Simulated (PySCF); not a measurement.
# NO (nitric oxide): UB3LYP/6-31G(d) (spherical functions)

What is the vertical ionisation energy of NO (nitric oxide) at UB3LYP/6-31G* (spherical functions)? 

The results are computed with PySCF 2.14.0.

3 further runs of the same task are left out: 1 that didn't finish, 2 set aside as unsound or not needed. Runs told in other sessions of the task aren't counted.

**What is known from experiment.**

Nitric oxide is a stable gaseous radical with a regular $^2\Pi$ ground state, the $^2\Pi_{1/2}$ component lying below $^2\Pi_{3/2}$ [1]. Its electric dipole moment is small, $0.15872 \pm 0.00002$ D, a value quoted from earlier work [1].

The rotational and fine-structure constants come from high-resolution spectroscopy, with $1\sigma$ uncertainties. A joint fit to several isotopologues gives $Y_{01} = 51111.1842 \pm 0.0011$ MHz for $^{14}$N$^{16}$O [1]. This Dunham coefficient is close to, but not identical with, the Born–Oppenheimer equilibrium rotational constant. The same fit gives an equilibrium spin-orbit constant of $3695477.03 \pm 0.21$ MHz [1]. For $^{14}$N$^{18}$O in its vibrational ground state, terahertz measurements at room temperature on gas enriched to 97% in $^{18}$O give $3691991.767 \pm 0.053$ MHz [1]. The two differ by about 3485 MHz, mostly because the second is averaged over zero-point vibration; a calculation at the equilibrium bond length is therefore better compared with the first.

The magnetic hyperfine constants of $^{14}$N, measured in $^{14}$N$^{18}$O ($v=0$), are $a = 84.214 \pm 0.039$ MHz for the nuclear spin-orbital term, $b_F = 22.425 \pm 0.14$ MHz for the Fermi contact term, and $c = -58.871 \pm 0.2$ MHz and $d = 112.585 \pm 0.011$ MHz for the dipolar terms [1]. For $^{17}$O, the joint fit gives $a = -173.0583 \pm 0.01$ MHz, $b_F = -35.460 \pm 0.11$ MHz, $c = 92.871 \pm 0.17$ MHz and $d = -206.1216 \pm 0.007$ MHz [1]. All four signs are reversed between the nuclei, as their magnetic moments have opposite signs.

The quadrupole coupling constants of $^{14}$N in $^{14}$N$^{18}$O are $eQq_1 = -1.837 \pm 0.027$ MHz (axial) and $eQq_2 = 23.76 \pm 0.74$ MHz (perpendicular) [1]. The corresponding $^{17}$O values are $-1.425 \pm 0.047$ MHz and $-30.02 \pm 1.6$ MHz [1].

At the nitrogen K-edge, the static soft X-ray absorption spectrum of the gas, recorded with a high-harmonic source, has a strong peak at 399.8 eV and weak peaks around 407.5 eV [2]. They are assigned, with the help of ab initio calculations, to excitation of a nitrogen 1s electron into the $2\pi$ orbital and into Rydberg orbitals, respectively [2]. The measured spectrum agrees well with a synchrotron reference [2].

Sources

[1] "Terahertz spectroscopy of N$^{18}$O and isotopic invariant fit of several nitric oxide isotopologs" (2014, arXiv:1412.4974)
[2] "Real-time observation of electronic, vibrational, and rotational dynamics in nitric oxide with attosecond soft X-ray pulses at 400 eV" (2019, arXiv:1904.10456)

The runs below aren't set against these values.

### 1 Starting point

The species is NO (2 atoms), meant as a doublet with charge 0. SMILES: `[N]=O`. The coordinates come from a GFN2-xTB relaxation.

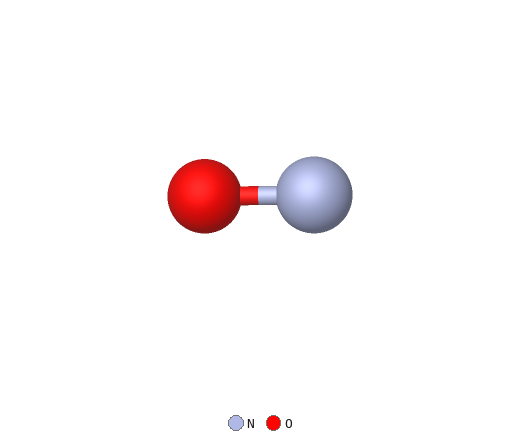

Viewed from a chosen angle; nitrogen light blue, oxygen red.

### 2 The energy at UB3LYP/6-31G(d) (spherical functions)

calc.py

```python
# [N]=O
from pyscf import gto, dft

mol = gto.Mole()
mol.atom = 'N -0.490230 0.179450 -0.247330; O 0.490230 -0.179450 0.247330'
mol.charge = 0
mol.max_memory = 1860
mol.spin = 1
mol.verbose = 4
mol.basis = '6-31g*'
mol.build()

mf = dft.UKS(mol)
mf.xc = 'b3lyp'
mf.grids.level = 5
mf.conv_tol = 1e-10
mf.kernel()
if not mf.converged:
    mf = mf.newton().run(mf.mo_coeff, mf.mo_occ)

e_tot = mf.e_tot
print('Final energy', e_tot)
```

The run is started by

```console
$ OMP_NUM_THREADS=1 python calc.py
```

Log:

```text
PySCF version 2.14.0

[INPUT] num. atoms = 2
[INPUT] num. electrons = 15
[INPUT] charge = 0
[INPUT] spin (= nelec alpha-beta = 2S) = 1
[INPUT] symmetry False subgroup None
[INPUT] Mole.unit = angstrom
[INPUT] Symbol           X                Y                Z      unit          X                Y                Z       unit  Magmom
[INPUT]  1 N     -0.490230000000   0.179450000000  -0.247330000000 AA   -0.926400438046   0.339111353053  -0.467385962389 Bohr   0.0
[INPUT]  2 O      0.490230000000  -0.179450000000   0.247330000000 AA    0.926400438046  -0.339111353053   0.467385962389 Bohr   0.0

nuclear repulsion = 25.6496318634862
number of shells = 12
number of NR pGTOs = 54
number of NR cGTOs = 28
basis = 6-31g*
ecp = {}

******** <class 'pyscf.dft.uks.UKS'> ********
method = UKS
initial guess = minao
damping factor = 0
level_shift factor = 0
DIIS = <class 'pyscf.scf.diis.CDIIS'>
diis_start_cycle = 1
diis_space = 8
diis_damp = 0
SCF conv_tol = 1e-10
SCF conv_tol_grad = None
SCF max_cycles = 50
direct_scf = True
direct_scf_tol = 1e-13
number electrons alpha = 8  beta = 7
XC library pyscf.dft.libxc version 7.0.0
    S. Lehtola, C. Steigemann, M. J.T. Oliveira, and M. A.L. Marques.,  SoftwareX 7, 1–5 (2018)
XC functionals = b3lyp
    P. J. Stephens, F. J. Devlin, C. F. Chabalowski, and M. J. Frisch.,  J. Phys. Chem. 98, 11623 (1994)
radial grids:
    Treutler-Ahlrichs [JCP 102, 346 (1995); DOI:10.1063/1.469408] (M4) radial grids

becke partition: Becke, JCP 88, 2547 (1988); DOI:10.1063/1.454033
pruning grids: <function nwchem_prune>
grids dens level: 5
symmetrized grids: False
atomic radii adjust function: <function treutler_atomic_radii_adjust>
small_rho_cutoff = 0
Set gradient conv threshold to 1e-05
tot grids = 85096
init E= -130.077786812169

[... the frontier-level lines of each cycle are left out ...]


cycle= 1 E= -129.833590057252  delta_E= 0.244  |g|= 0.37  |ddm|= 1.33
cycle= 2 E= -129.543763851162  delta_E= 0.29  |g|= 0.957  |ddm|= 0.655
cycle= 3 E= -129.884643913157  delta_E= -0.341  |g|= 0.0345  |ddm|= 0.501
cycle= 4 E= -129.885112888766  delta_E= -0.000469  |g|= 0.00742  |ddm|= 0.0287
cycle= 5 E= -129.885138157804  delta_E= -2.53e-05  |g|= 0.00224  |ddm|= 0.00778
cycle= 6 E= -129.885141295602  delta_E= -3.14e-06  |g|= 0.000486  |ddm|= 0.00248
cycle= 7 E= -129.885141841885  delta_E= -5.46e-07  |g|= 0.000222  |ddm|= 0.00112
cycle= 8 E= -129.885142004324  delta_E= -1.62e-07  |g|= 7.15e-05  |ddm|= 0.000795
cycle= 9 E= -129.885142015593  delta_E= -1.13e-08  |g|= 1.1e-05  |ddm|= 0.000215
cycle= 10 E= -129.885142015977  delta_E= -3.84e-10  |g|= 3.1e-06  |ddm|= 3.97e-05
cycle= 11 E= -129.885142015989  delta_E= -1.24e-11  |g|= 3.77e-07  |ddm|= 6.27e-06
Extra cycle  E= -129.885142015989  delta_E= 5.12e-13  |g|= 7.63e-07  |ddm|= 7.62e-07
converged SCF energy = -129.885142015989  <S^2> = 0.7524979  2S+1 = 2.0024963
Final energy -129.8851420159888
```

Run time: 2.9 s. Hardware: 1 thread of Intel Xeon Platinum 8375C at 2.90GHz (Ice Lake), shared host; peak memory 0.2 GiB.

### 3 The singlet cation, same level

calc.py

```python
from pyscf import gto, dft

molecule = gto.Mole()
molecule.atom = '''
N     -0.926400     0.339111    -0.467386
O      0.926400    -0.339111     0.467386
'''
molecule.charge = 1
molecule.max_memory = 1860
molecule.basis = '6-31g*'
molecule.verbose = 4
molecule.unit = 'bohr'
molecule.build()

mf = dft.RKS(molecule)
mf.xc = 'b3lyp'
mf.grids.level = 5
mf.conv_tol = 1e-10
mf.kernel()
if not mf.converged:
    mf = mf.newton().run(mf.mo_coeff, mf.mo_occ)

energy = mf.e_tot
print('Final energy', energy)
```

The run is started by

```console
$ OMP_NUM_THREADS=1 python calc.py
```

Log:

```text
PySCF version 2.14.0

[INPUT] num. atoms = 2
[INPUT] num. electrons = 14
[INPUT] charge = 1
[INPUT] spin (= nelec alpha-beta = 2S) = 0
[INPUT] symmetry False subgroup None
[INPUT] Mole.unit = bohr
[INPUT] Symbol           X                Y                Z      unit          X                Y                Z       unit  Magmom
[INPUT]  1 N     -0.490229768196   0.179449813172  -0.247330019903 AA   -0.926400000000   0.339111000000  -0.467386000000 Bohr   0.0
[INPUT]  2 O      0.490229768196  -0.179449813172   0.247330019903 AA    0.926400000000  -0.339111000000   0.467386000000 Bohr   0.0

nuclear repulsion = 25.6496427967351
number of shells = 12
number of NR pGTOs = 54
number of NR cGTOs = 28
basis = 6-31g*
ecp = {}

******** <class 'pyscf.dft.rks.RKS'> ********
method = RKS
initial guess = minao
damping factor = 0
level_shift factor = 0
DIIS = <class 'pyscf.scf.diis.CDIIS'>
diis_start_cycle = 1
diis_space = 8
diis_damp = 0
SCF conv_tol = 1e-10
SCF conv_tol_grad = None
SCF max_cycles = 50
direct_scf = True
direct_scf_tol = 1e-13
XC library pyscf.dft.libxc version 7.0.0
    S. Lehtola, C. Steigemann, M. J.T. Oliveira, and M. A.L. Marques.,  SoftwareX 7, 1–5 (2018)
XC functionals = b3lyp
    P. J. Stephens, F. J. Devlin, C. F. Chabalowski, and M. J. Frisch.,  J. Phys. Chem. 98, 11623 (1994)
radial grids:
    Treutler-Ahlrichs [JCP 102, 346 (1995); DOI:10.1063/1.469408] (M4) radial grids

becke partition: Becke, JCP 88, 2547 (1988); DOI:10.1063/1.454033
pruning grids: <function nwchem_prune>
grids dens level: 5
symmetrized grids: False
atomic radii adjust function: <function treutler_atomic_radii_adjust>
small_rho_cutoff = 0
Set gradient conv threshold to 1e-05
Initial guess from minao.
tot grids = 85096
init E= -130.077787935632
  HOMO = -0.448226897859769  LUMO = -0.124894919355821  gap/eV = 8.79831
cycle= 1 E= -129.38598904971  delta_E= 0.692  |g|= 0.748  |ddm|= 1.76
  HOMO = -0.953868663598864  LUMO = -0.604370648142021  gap/eV = 9.51033
cycle= 2 E= -128.503408045408  delta_E= 0.883  |g|= 2.33  |ddm|= 1.52
  HOMO = -0.95835753918195  LUMO = -0.59081207178341  gap/eV = 10.00142
cycle= 3 E= -129.500657007315  delta_E= -0.997  |g|= 0.233  |ddm|= 1.17
  HOMO = -0.912711642896523  LUMO = -0.536045538782984  gap/eV = 10.24961
cycle= 4 E= -129.510337221325  delta_E= -0.00968  |g|= 0.0135  |ddm|= 0.133
  HOMO = -0.915290990133435  LUMO = -0.536943779080696  gap/eV = 10.29535
cycle= 5 E= -129.510368732839  delta_E= -3.15e-05  |g|= 0.00196  |ddm|= 0.0107
  HOMO = -0.914644419295174  LUMO = -0.5364347746096  gap/eV = 10.29161
cycle= 6 E= -129.510369437297  delta_E= -7.04e-07  |g|= 0.000232  |ddm|= 0.0017
  HOMO = -0.914658802231684  LUMO = -0.536447683807192  gap/eV = 10.29165
cycle= 7 E= -129.510369446209  delta_E= -8.91e-09  |g|= 2.59e-05  |ddm|= 9.67e-05
  HOMO = -0.91465857610608  LUMO = -0.536447910510762  gap/eV = 10.29164
cycle= 8 E= -129.510369446324  delta_E= -1.15e-10  |g|= 6.12e-07  |ddm|= 1.25e-05
  HOMO = -0.914658570971036  LUMO = -0.536447875728953  gap/eV = 10.29164
cycle= 9 E= -129.510369446324  delta_E= -5.68e-14  |g|= 1.37e-07  |ddm|= 2.59e-07
  HOMO = -0.914658557454522  LUMO = -0.536447868732285  gap/eV = 10.29164
Extra cycle  E= -129.510369446324  delta_E= -5.68e-14  |g|= 4.7e-07  |ddm|= 2.83e-07
converged SCF energy = -129.510369446324
Final energy -129.51036944632443
```

Wall time 1.8 s (1 thread of Intel Xeon Platinum 8375C at 2.90GHz (Ice Lake), shared host); peak memory 0.19 GiB.

### 4 Results

Level: UB3LYP/6-31G* (spherical functions).

| quantity | value |
| --- | --- |
| doublet NO: total energy | -129.88514 Eh |
| doublet NO: dipole moment | 0.09 D |
| doublet NO: HOMO energy (highest over α and β) | -5.80 eV |
| doublet NO: LUMO energy (lowest over α and β) | -2.79 eV |
| doublet NO: ⟨S²⟩ | 0.752 |
| singlet cation: total energy | -129.51037 Eh |
| singlet cation: HOMO energy | -24.89 eV |
| singlet cation: LUMO energy | -14.60 eV |
| singlet cation: HOMO–LUMO gap | 10.29 eV |
| vertical ionisation energy (to the singlet cation) | 10.198 eV |

What this shows: The vertical ionisation energy comes to 10.20 eV (235 kcal/mol).
